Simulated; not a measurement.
# Si: random displacements

This session takes Si and sets out to see what random moves of the atoms cost.

Program: an electronic-structure code. Level of theory: DFT LDA, scalar-relativistic, plane waves, PAW. These are calculated values, not measurements.

**1. The system as given**

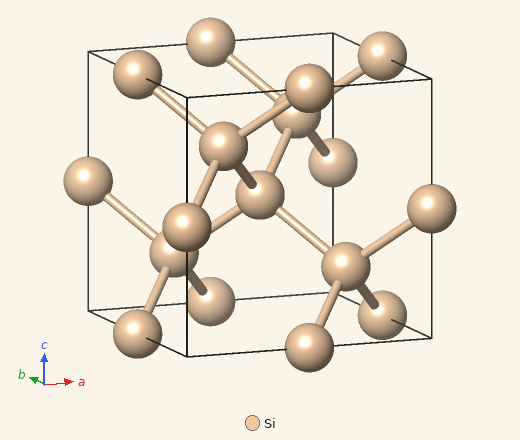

Start, viewed slightly off an axis; silicon light orange. The cell drawn here is the conventional one.

As a file:

```cif
data_structure
_symmetry_space_group_name_H-M 'P 1'
_symmetry_Int_Tables_number 1
_cell_length_a 3.8403
_cell_length_b 3.8403
_cell_length_c 3.8403
_cell_angle_alpha 60.000
_cell_angle_beta 60.000
_cell_angle_gamma 60.000
_cell_volume 40.05
loop_
_atom_site_label
_atom_site_type_symbol
_atom_site_fract_x
_atom_site_fract_y
_atom_site_fract_z
_atom_site_occupancy
Si1 Si 0.50000 0.50000 0.50000 1
Si2 Si 0.75000 0.75000 0.75000 1
```

The structure comes from the Crystallography Open Database.

**2. Probe: one point at the start**

File input.yaml:

```yaml
crystal:
  lattice:
    - [0.0, 2.71547, 2.71547]
    - [2.71547, 0.0, 2.71547]
    - [2.71547, 2.71547, 0.0]
  atoms:
    - { symbol: Si, position: [0.5, 0.5, 0.5] }
    - { symbol: Si, position: [0.75, 0.75, 0.75] }
basis:
  ecutwfc: 420
kpoints:
  mp_grid: { grid: [6, 6, 6] }
hamiltonian:
  xc: lda
scf:
  occupations: { method: gaussian, width: 0.1 }
output:
  forces: true
  stress: true
  eigenvalues: true
```

Run with:

```console
$ dft run input.yaml --threads 1 --pin off --max-ram 2560MiB --backend cpu --events-out ev --progress --plain --runs-dir out
```

The program printed (excerpt; [...] marks lines left out):

```text
Warning: RAYON_NUM_THREADS=1 ignored (pool sized by the plan → 1); use --threads N
[...]
Pseudopotentials: kind: paw
Pseudopotential: Si, paw, valence charge 4, recommended cutoff 420 eV (normal), Si.paw
Functional definition: SPW92
[...]
Crystal: 2 atoms, lattice volume = 40.047 Å³
Basis set: ecut = 420 eV, 749 PW (Γ)
Bands: 8, of which v1, the nominal top of the filled ones, is band 4 counted from 1 (3 counted from 0)
Symmetry: 48 space group operations
Space group: Fd-3m (ITA 227), of the structure as read, at distance tolerance 3.4e-5 Å
k-points: 16 of 216
[...]
SCF iter   1: F=—  HF=-1217.268643 eV  |F-HF|=—  |Δ(HF+E_count)|=         —  Δρ=4.03e-3  dr2=3.93e-3  ethr=1.77e-3  ⟨swp⟩=5.7  Hψ=1100  notcnv=0
[...]
SCF iter   6: F=-1217.267777 eV  HF=-1217.267777 eV  |F-HF|=2.27e-13  |Δ(HF+E_count)|=   2.42e-9  Δρ=1.44e-7  dr2=3.08e-12  ethr=1.15e-10  ⟨swp⟩=1.8  Hψ=414  notcnv=0
[...]
SCF converged after 6 iterations
Free energy (F): -1217.267777 eV
[...]
E sigma→0 (E₀):  -1217.267777 eV
Entropy (-TS):   -0.000000 eV (-0.000 meV/atom)
Fermi energy:    6.351738 eV
[...]
--- Forces (eV/Å), atoms counted from 1 ---
  atom   1  Si    -0.00000000    -0.00000000    -0.00000000
  atom   2  Si    -0.00000000    -0.00000000    -0.00000000
[...]
--- Stress (GPa, compression-positive) ---
       -1.429972       0.000000       0.000000
       -0.000000      -1.429972      -0.000000
        0.000000      -0.000000      -1.429972
  P = ⅓ Tr σ = -1.4300 GPa (-14.300 kbar)
--- Band table (eV; the first three rows and the last of 16) ---
  k-point 0: bands = ["-5.9080", "6.0583", "6.0583", "6.0583", "8.5803", "8.5803", "8.5803", "9.2369"]
[...]
```

Run time: 0.74 s. Hardware: 1 thread of Intel Xeon at 2.70GHz, shared host; peak memory 0.28 GiB.

No relaxation comes first: the listed cell is the starting point.

**3. The undisturbed cell**

File input.yaml:

```yaml
crystal:
  lattice:
    - [5.43094, 0.0, 0.0]
    - [0.0, -5.43094, 0.0]
    - [0.0, 0.0, -5.43094]
  atoms:
    - { symbol: Si, position: [0.5, 0.0, 0.0] }
    - { symbol: Si, position: [0.0, 0.5, 0.0] }
    - { symbol: Si, position: [0.0, 0.0, 0.5] }
    - { symbol: Si, position: [0.5, 0.5, 0.5] }
    - { symbol: Si, position: [0.75, 0.75, 0.75] }
    - { symbol: Si, position: [0.25, 0.25, 0.75] }
    - { symbol: Si, position: [0.25, 0.75, 0.25] }
    - { symbol: Si, position: [0.75, 0.25, 0.25] }
basis:
  ecutwfc: 420
kpoints:
  mp_grid: { grid: [6, 6, 6] }
hamiltonian:
  xc: lda
scf:
  occupations: { method: gaussian, width: 0.05 }
output:
  forces: true
  stress: true
  eigenvalues: true
```

Run with:

```console
$ dft run input.yaml --threads 1 --pin off --max-ram 2560MiB --backend cpu --events-out ev --progress --plain --runs-dir out
```

The program printed (excerpt; [...] marks lines left out):

```text
Warning: RAYON_NUM_THREADS=1 ignored (pool sized by the plan → 1); use --threads N
[...]
[... 3 set-up lines as earlier in the session ...]
[...]
Crystal: 8 atoms, lattice volume = 160.186 Å³
Basis set: ecut = 420 eV, 3119 PW (Γ)
Bands: 24, of which v1, the nominal top of the filled ones, is band 16 counted from 1 (15 counted from 0)
Symmetry: 192 space group operations
Space group: Fd-3m (ITA 227), of the structure as read, at distance tolerance 5.4e-5 Å
k-points: 20 of 216
[...]
SCF iter   1: F=—  HF=-4869.176680 eV  |F-HF|=—  |Δ(HF+E_count)|=         —  Δρ=4.26e-3  dr2=1.72e-2  ethr=1.77e-3  ⟨swp⟩=7.2  Hψ=2666  notcnv=0  defer=1
[...]
SCF iter   6: F=-4869.173900 eV  HF=-4869.173900 eV  |F-HF|=2.73e-12  |Δ(HF+E_count)|=   7.55e-8  Δρ=4.10e-7  dr2=1.87e-10  ethr=3.13e-10  ⟨swp⟩=8.3  Hψ=2049  notcnv=0
[...]
SCF converged after 6 iterations
Free energy (F): -4869.173900 eV
[...]
E sigma→0 (E₀):  -4869.173900 eV
Fermi energy:    6.283230 eV
[...]
--- Forces (eV/Å), atoms counted from 1 ---
  atom   1  Si     0.00000000     0.00000000     0.00000000
  atom   2  Si     0.00000000    -0.00000000    -0.00000000
  atom   3  Si     0.00000000    -0.00000000    -0.00000000
  atom   4  Si     0.00000000    -0.00000000     0.00000000
  atom   5  Si     0.00000000    -0.00000000    -0.00000000
  atom   6  Si     0.00000000    -0.00000000    -0.00000000
  atom   7  Si     0.00000000     0.00000000     0.00000000
  atom   8  Si    -0.00000000     0.00000000    -0.00000000
[...]
--- Stress (GPa, compression-positive) ---
       -1.493460       0.000000      -0.000000
       -0.000000      -1.493460      -0.000000
        0.000000       0.000000      -1.493460
  P = ⅓ Tr σ = -1.4935 GPa (-14.935 kbar)
--- Band table (eV; the first three rows and the last of 20) ---
[... band rows left out ...]
[...]
```

Run time: 8.9 s. Hardware: 1 thread of Intel Xeon at 2.70GHz, shared host; peak memory 0.38 GiB.

The cell is repeated 4 times, 8 atoms in all. The reference gives a free energy of -4869.1739 eV, pressure -1.49 GPa, largest force 0.000 eV/Å and gap on the mesh 0.47 eV.

**4. The scan: random displacements**

All atoms are moved at random with no net shift, in some cells together with a random strain.

**5. Point rms move = 0.450 Å**

File input.yaml:

```yaml
crystal:
  lattice:
    - [5.4910591636, -0.1064745217, 0.1463695266]
    - [0.1064745217, -5.2878254107, -0.1147771167]
    - [-0.1463695266, -0.1147771167, -5.8160720441]
  atoms:
    - { symbol: Si, position: [0.4976024881, 0.0110363994, -0.0321539209] }
    - { symbol: Si, position: [-0.0383442648, 0.4815907949, -0.0890149947] }
    - { symbol: Si, position: [-0.0835997455, 0.0725307764, 0.5197889474] }
    - { symbol: Si, position: [0.5011387264, 0.4531681239, 0.4366206173] }
    - { symbol: Si, position: [0.7367025834, 0.8050112261, 0.7896655415] }
    - { symbol: Si, position: [0.2673955962, 0.2092626985, 0.7539279499] }
    - { symbol: Si, position: [0.2854715233, 0.7182851358, 0.2807715946] }
    - { symbol: Si, position: [0.8336330929, 0.2491148449, 0.3403942649] }
basis:
  ecutwfc: 420
kpoints:
  mp_grid: { grid: [6, 6, 6] }
hamiltonian:
  xc: lda
scf:
  occupations: { method: gaussian, width: 0.05 }
output:
  forces: true
  stress: true
  eigenvalues: true
```

Run with:

```console
$ dft run input.yaml --threads 1 --pin off --max-ram 2560MiB --backend cpu --events-out ev --progress --plain --runs-dir out
```

The program printed (excerpt; [...] marks lines left out):

```text
Warning: RAYON_NUM_THREADS=1 ignored (pool sized by the plan → 1); use --threads N
[...]
[... 3 set-up lines as earlier in the session ...]
[...]
Crystal: 8 atoms, lattice volume = 168.619 Å³
Basis set: ecut = 420 eV, 3299 PW (Γ)
Bands: 24, of which v1, the nominal top of the filled ones, is band 16 counted from 1 (15 counted from 0)
Symmetry: 1 space group operations
Space group: P1 (ITA 1), of the structure as read, at distance tolerance 5.5e-5 Å
k-points: 112 of 216 (time reversal used)
[...]
SCF iter   1: F=—  HF=-4847.041060 eV  |F-HF|=—  |Δ(HF+E_count)|=         —  Δρ=5.79e-3  dr2=5.67e-2  ethr=1.77e-3  ⟨swp⟩=8.4  Hψ=17909  notcnv=0  defer=16
[...]
SCF iter   8: F=-4847.024277 eV  HF=-4847.024277 eV  |F-HF|=4.75e-9  |Δ(HF+E_count)|=   2.07e-8  Δρ=1.54e-6  dr2=9.00e-9  ethr=3.13e-10  ⟨swp⟩=11.2  Hψ=12958  notcnv=0
[...]
SCF converged after 8 iterations
Free energy (F): -4847.024277 eV
[...]
E sigma→0 (E₀):  -4847.022738 eV
Entropy (-TS):   -0.003076 eV (-0.385 meV/atom)
Fermi energy:    5.389297 eV
[...]
--- Forces (eV/Å), atoms counted from 1 ---
  atom   1  Si     0.63375248     1.55805259    -7.31784350
  atom   2  Si     1.71141660     1.86767291    -2.49080725
  atom   3  Si    16.82076953    35.66513141   -38.87284877
  atom   4  Si     1.87518838     3.53839517    -4.16584548
  atom   5  Si     1.42244802     1.43167455     3.43672270
  atom   6  Si    -3.41435519    -4.05568255     4.52126119
  atom   7  Si    -4.00416478    -4.97722228     3.79956493
  atom   8  Si   -15.04503933   -35.02796416    41.08975756
[...]
--- Stress (GPa, compression-positive) ---
       14.672868      28.950076     -21.582601
       28.950076      37.427263     -38.155391
      -21.582601     -38.155391      36.837782
  P = ⅓ Tr σ = 29.6460 GPa (296.460 kbar)
--- Band table (eV; the first three rows and the last of 112) ---
[... band rows left out ...]
[...]
```

Run time: 65 s. Hardware: 1 thread of Intel Xeon at 2.70GHz, shared host; peak memory 0.61 GiB.

**6. rms move = 0.137 Å**

File input.yaml:

```yaml
crystal:
  lattice:
    - [5.43094, 0.0, 0.0]
    - [0.0, -5.43094, 0.0]
    - [0.0, 0.0, -5.43094]
  atoms:
    - { symbol: Si, position: [0.5067002191, -0.0371847973, 0.0190684858] }
    - { symbol: Si, position: [0.0011464507, 0.4835862168, -0.0026005003] }
    - { symbol: Si, position: [0.0050040264, -0.0042485798, 0.4784795142] }
    - { symbol: Si, position: [0.5065406942, 0.5096579324, 0.4969978067] }
    - { symbol: Si, position: [0.7302916273, 0.7621916231, 0.7366298736] }
    - { symbol: Si, position: [0.2682910016, 0.2632832048, 0.7651549052] }
    - { symbol: Si, position: [0.2472380973, 0.7622448444, 0.2390227692] }
    - { symbol: Si, position: [0.7347878834, 0.2604695556, 0.2672471456] }
basis:
  ecutwfc: 420
kpoints:
  mp_grid: { grid: [6, 6, 6] }
hamiltonian:
  xc: lda
scf:
  occupations: { method: gaussian, width: 0.05 }
output:
  forces: true
  stress: true
  eigenvalues: true
```

Run with:

```console
$ dft run input.yaml --threads 1 --pin off --max-ram 2560MiB --backend cpu --events-out ev --progress --plain --runs-dir out
```

The program printed (excerpt; [...] marks lines left out):

```text
Warning: RAYON_NUM_THREADS=1 ignored (pool sized by the plan → 1); use --threads N
[...]
[... 3 set-up lines as earlier in the session ...]
[...]
Crystal: 8 atoms, lattice volume = 160.186 Å³
Basis set: ecut = 420 eV, 3119 PW (Γ)
Bands: 24, of which v1, the nominal top of the filled ones, is band 16 counted from 1 (15 counted from 0)
[... 1 set-up line as earlier in the session ...]
Space group: P1 (ITA 1), of the structure as read, at distance tolerance 5.4e-5 Å
k-points: 112 of 216 (time reversal used)
[...]
SCF iter   1: F=—  HF=-4868.032354 eV  |F-HF|=—  |Δ(HF+E_count)|=         —  Δρ=4.12e-3  dr2=1.86e-2  ethr=1.77e-3  ⟨swp⟩=7.9  Hψ=16358  notcnv=0  defer=3
[...]
SCF iter   6: F=-4868.028681 eV  HF=-4868.028681 eV  |F-HF|=4.18e-9  |Δ(HF+E_count)|=   5.71e-8  Δρ=1.92e-6  dr2=1.29e-8  ethr=3.13e-10  ⟨swp⟩=9.8  Hψ=13258  notcnv=0
[...]
SCF converged after 6 iterations
Free energy (F): -4868.028681 eV
[...]
E sigma→0 (E₀):  -4868.028326 eV
Entropy (-TS):   -0.000710 eV (-0.089 meV/atom)
Fermi energy:    6.343846 eV
[...]
--- Forces (eV/Å), atoms counted from 1 ---
  atom   1  Si     0.63053392    -3.33934459     1.07719758
  atom   2  Si    -1.01318291    -1.26867143    -0.10282167
  atom   3  Si    -0.39963913    -1.46588976    -1.92248384
  atom   4  Si    -1.70718141    -0.33033827    -0.39669537
  atom   5  Si     2.40928231     0.69039282    -0.20497953
  atom   6  Si    -0.01028760     1.76523447     0.81320227
  atom   7  Si    -1.12341012     2.58039683    -0.72861863
  atom   8  Si     1.21391025     1.36821156     1.46522644
[...]
--- Stress (GPa, compression-positive) ---
        0.508830       0.364206       4.979602
        0.364206      -0.626001       2.141033
        4.979602       2.141033       0.129644
  P = ⅓ Tr σ = 0.0042 GPa (0.042 kbar)
--- Band table (eV; the first three rows and the last of 112) ---
[... band rows left out ...]
[...]
```

It took 54 s on 1 thread of Intel Xeon at 2.70GHz, shared host; peak memory 0.59 GiB.

**7. Variant: occupations.method fermi_dirac, occupations.width 0.005, n_extra_bands 4**

Changes to input.yaml since step 6:

```diff
@@ -21,6 +21,7 @@
 scf:
-  occupations: { method: gaussian, width: 0.05 }
+  occupations: { method: fermi_dirac, width: 0.005 }
+  n_extra_bands: 4
 output:
   forces: true
+  eigenvalues: true
   stress: true
-  eigenvalues: true
```

Run with:

```console
$ dft run input.yaml --threads 1 --pin off --max-ram 2560MiB --backend cpu --events-out ev --progress --plain --runs-dir out
```

The program printed (excerpt; [...] marks lines left out):

```text
Warning: RAYON_NUM_THREADS=1 ignored (pool sized by the plan → 1); use --threads N
scf.n_extra_bands = 4 over 16 filled bands (N_el = 32.0): the run solves 20 bands
[...]
[... 3 set-up lines as earlier in the session ...]
[...]
Crystal: 8 atoms, lattice volume = 160.186 Å³
Basis set: ecut = 420 eV, 3119 PW (Γ)
Bands: 20, of which v1, the nominal top of the filled ones, is band 16 counted from 1 (15 counted from 0)
[... 2 set-up lines as earlier in the session ...]
k-points: 112 of 216 (time reversal used)
[...]
SCF iter   1: F=—  HF=-4868.031951 eV  |F-HF|=—  |Δ(HF+E_count)|=         —  Δρ=4.14e-3  dr2=1.86e-2  ethr=1.77e-3  ⟨swp⟩=8.1  Hψ=14362  notcnv=0
[...]
Entropy (-TS):   -0.000025 eV (-0.003 meV/atom)
Fermi energy:    6.337443 eV
[...]
--- Forces (eV/Å), atoms counted from 1 ---
  atom   1  Si     0.62582621    -3.33953911     1.07885573
  atom   2  Si    -1.01695165    -1.26965805    -0.10174006
  atom   3  Si    -0.40289232    -1.46676070    -1.92011799
  atom   4  Si    -1.71034431    -0.33112689    -0.39438381
  atom   5  Si     2.41568615     0.69038501    -0.20643467
  atom   6  Si    -0.00858178     1.76705146     0.81228957
  atom   7  Si    -1.12053494     2.58003050    -0.73199388
  atom   8  Si     1.21782008     1.36960946     1.46354960
[...]
--- Stress (GPa, compression-positive) ---
        0.527744       0.365121       4.989514
        0.365121      -0.647194       2.129888
        4.989514       2.129888       0.142107
  P = ⅓ Tr σ = 0.0076 GPa (0.076 kbar)
--- Band table (eV; the first three rows and the last of 112) ---
  k-point 0: bands = ["-6.0031", "-2.4209", "-2.1038", "-1.9417", "-1.6688", "-1.6080", "-1.1708", "2.9021", "3.0364", "3.1326", "3.2179", "3.3564", "3.4502", "5.3900", "5.9659", "6.2334", "6.3512", "6.5212", "6.6069", "6.7101"]
[...]
```

Run time: 31 s. Hardware: 1 thread of Intel Xeon at 2.70GHz, shared host; peak memory 0.55 GiB.

```
    run     ending       energy change  pressure (GPa)  gap (eV)  force (eV/Å)  cycles  time
 step 6  converged                   0             0.0      0.00          3.56       6  54 s
variant  converged  0.0 meV/atom (σ→0)             0.0      0.00          3.56       6  31 s
```

Changing the smearing and band count hardly moves the energy: 0.0 meV/atom. Cost: 31 s against 54 s.

**8. At rms move = 0.079 Å**

File input.yaml:

```yaml
crystal:
  lattice:
    - [5.4352551901, -0.1924032468, -0.0693872061]
    - [0.1924032468, -5.582767093, 0.2221210207]
    - [0.0693872061, 0.2221210207, -5.41817452]
  atoms:
    - { symbol: Si, position: [0.5103783003, 0.0076756907, -0.0042790355] }
    - { symbol: Si, position: [-0.0086864273, 0.5033310344, -0.0041437844] }
    - { symbol: Si, position: [0.005922449, -0.0031379347, 0.5236825722] }
    - { symbol: Si, position: [0.4988882944, 0.4931879803, 0.5015228692] }
    - { symbol: Si, position: [0.7487206616, 0.7400750595, 0.7353244267] }
    - { symbol: Si, position: [0.2432018175, 0.2425309761, 0.7465382123] }
    - { symbol: Si, position: [0.2467909812, 0.76444203, 0.2439327118] }
    - { symbol: Si, position: [0.7547839233, 0.2518951637, 0.2574220277] }
basis:
  ecutwfc: 420
kpoints:
  mp_grid: { grid: [6, 6, 6] }
hamiltonian:
  xc: lda
scf:
  occupations: { method: gaussian, width: 0.05 }
output:
  forces: true
  stress: true
  eigenvalues: true
```

Run with:

```console
$ dft run input.yaml --threads 1 --pin off --max-ram 2560MiB --backend cpu --events-out ev --progress --plain --runs-dir out
```

The program printed (excerpt; [...] marks lines left out):

```text
Warning: RAYON_NUM_THREADS=1 ignored (pool sized by the plan → 1); use --threads N
[...]
[... 3 set-up lines as earlier in the session ...]
[...]
Crystal: 8 atoms, lattice volume = 163.906 Å³
Basis set: ecut = 420 eV, 3191 PW (Γ)
Bands: 24, of which v1, the nominal top of the filled ones, is band 16 counted from 1 (15 counted from 0)
[... 2 set-up lines as earlier in the session ...]
k-points: 112 of 216 (time reversal used)
[...]
SCF iter   1: F=—  HF=-4868.290329 eV  |F-HF|=—  |Δ(HF+E_count)|=         —  Δρ=3.97e-3  dr2=1.66e-2  ethr=1.77e-3  ⟨swp⟩=7.7  Hψ=16091  notcnv=0  defer=2
[...]
SCF iter   6: F=-4868.287176 eV  HF=-4868.287176 eV  |F-HF|=1.38e-9  |Δ(HF+E_count)|=   2.44e-8  Δρ=1.61e-6  dr2=6.30e-9  ethr=3.13e-10  ⟨swp⟩=8.5  Hψ=12125  notcnv=0
[...]
SCF converged after 6 iterations
Free energy (F): -4868.287176 eV
[...]
E sigma→0 (E₀):  -4868.286922 eV
Entropy (-TS):   -0.000510 eV (-0.064 meV/atom)
Fermi energy:    5.936429 eV
[...]
--- Forces (eV/Å), atoms counted from 1 ---
  atom   1  Si    -0.77503275    -0.00639071    -0.57589475
  atom   2  Si    -0.15752446    -0.36052303    -0.88929299
  atom   3  Si    -1.36056919    -0.01197306     0.89754202
  atom   4  Si    -1.57963639    -0.81369285    -0.06623097
  atom   5  Si     0.42040262    -0.01299737    -0.30749839
  atom   6  Si     1.45139597    -0.56238811    -0.39754587
  atom   7  Si     0.93484135     0.98162179     0.53811207
  atom   8  Si     1.06610815     0.78635515     0.80081173
[...]
--- Stress (GPa, compression-positive) ---
       -1.536038       5.201871       2.863738
        5.201871      -4.003975       8.316471
        2.863738       8.316471      -1.569635
  P = ⅓ Tr σ = -2.3699 GPa (-23.699 kbar)
--- Band table (eV; the first three rows and the last of 112) ---
[... band rows left out ...]
[...]
```

Run time: 51 s. Hardware: 1 thread of Intel Xeon at 2.70GHz, shared host; peak memory 0.6 GiB.

**9. rms move = 0.079 Å**

File input.yaml:

```yaml
crystal:
  lattice:
    - [5.7398086063, -0.1658637821, 0.0792392969]
    - [0.1658637821, -5.7600119893, -0.2537596849]
    - [-0.0792392969, -0.2537596849, -5.5561188958]
  atoms:
    - { symbol: Si, position: [0.4751827618, 0.001287483, 0.0081189894] }
    - { symbol: Si, position: [-0.0069787045, 0.4984819235, 0.0068386767] }
    - { symbol: Si, position: [0.0071979872, -0.0051258501, 0.4920629257] }
    - { symbol: Si, position: [0.5027897887, 0.4961370767, 0.4930530689] }
    - { symbol: Si, position: [0.7486170738, 0.7565072934, 0.7411139308] }
    - { symbol: Si, position: [0.2564905923, 0.2515574957, 0.7572994899] }
    - { symbol: Si, position: [0.2637372943, 0.7627639551, 0.2511311614] }
    - { symbol: Si, position: [0.7529632063, 0.2383906226, 0.2503817573] }
basis:
  ecutwfc: 420
kpoints:
  mp_grid: { grid: [6, 6, 6] }
hamiltonian:
  xc: lda
scf:
  occupations: { method: gaussian, width: 0.05 }
output:
  forces: true
  stress: true
  eigenvalues: true
```

Run with:

```console
$ dft run input.yaml --threads 1 --pin off --max-ram 2560MiB --backend cpu --events-out ev --progress --plain --runs-dir out
```

The program printed (excerpt; [...] marks lines left out):

```text
[...]
SCF converged after 6 iterations
Free energy (F): -4867.271360 eV
[...]
E sigma→0 (E₀):  -4867.271221 eV
Entropy (-TS):   -0.000279 eV (-0.035 meV/atom)
Fermi energy:    4.969992 eV
[...]
--- Forces (eV/Å), atoms counted from 1 ---
  atom   1  Si     2.49696504     0.20487552     0.20318592
  atom   2  Si     0.57614327    -0.09073786     0.13927983
  atom   3  Si     0.52040601     0.09962948    -1.00241948
  atom   4  Si     0.73497595     0.27623871    -0.71244987
  atom   5  Si    -0.46168046     0.16292242    -0.13675784
  atom   6  Si    -1.40701391    -0.98349111     1.10242241
  atom   7  Si    -1.61913455     1.02232522    -0.09829693
  atom   8  Si    -0.84065921    -0.69175948     0.50503529
[...]
--- Stress (GPa, compression-positive) ---
       -9.579674       3.967147      -2.469227
        3.967147      -9.296118      -7.343683
       -2.469227      -7.343683      -6.627008
  P = ⅓ Tr σ = -8.5009 GPa (-85.009 kbar)
--- Band table (eV; the first three rows and the last of 112) ---
  k-point 0: bands = ["-6.4703", "-3.4519", "-3.0244", "-2.8692", "-2.6468", "-2.3351", "-2.1779", "1.8222", "1.9441", "2.1111", "2.3336", "2.5406", "2.5738", "4.5231", "4.6163", "4.9492", "5.0509", "5.3202", "5.4386", "5.5951", "5.8165", "5.9789", "6.0400", "6.5374"]
[...]
```

It took 59 s on 1 thread of Intel Xeon at 2.70GHz, shared host; peak memory 0.63 GiB.

(Continued in part 2 of 2.)
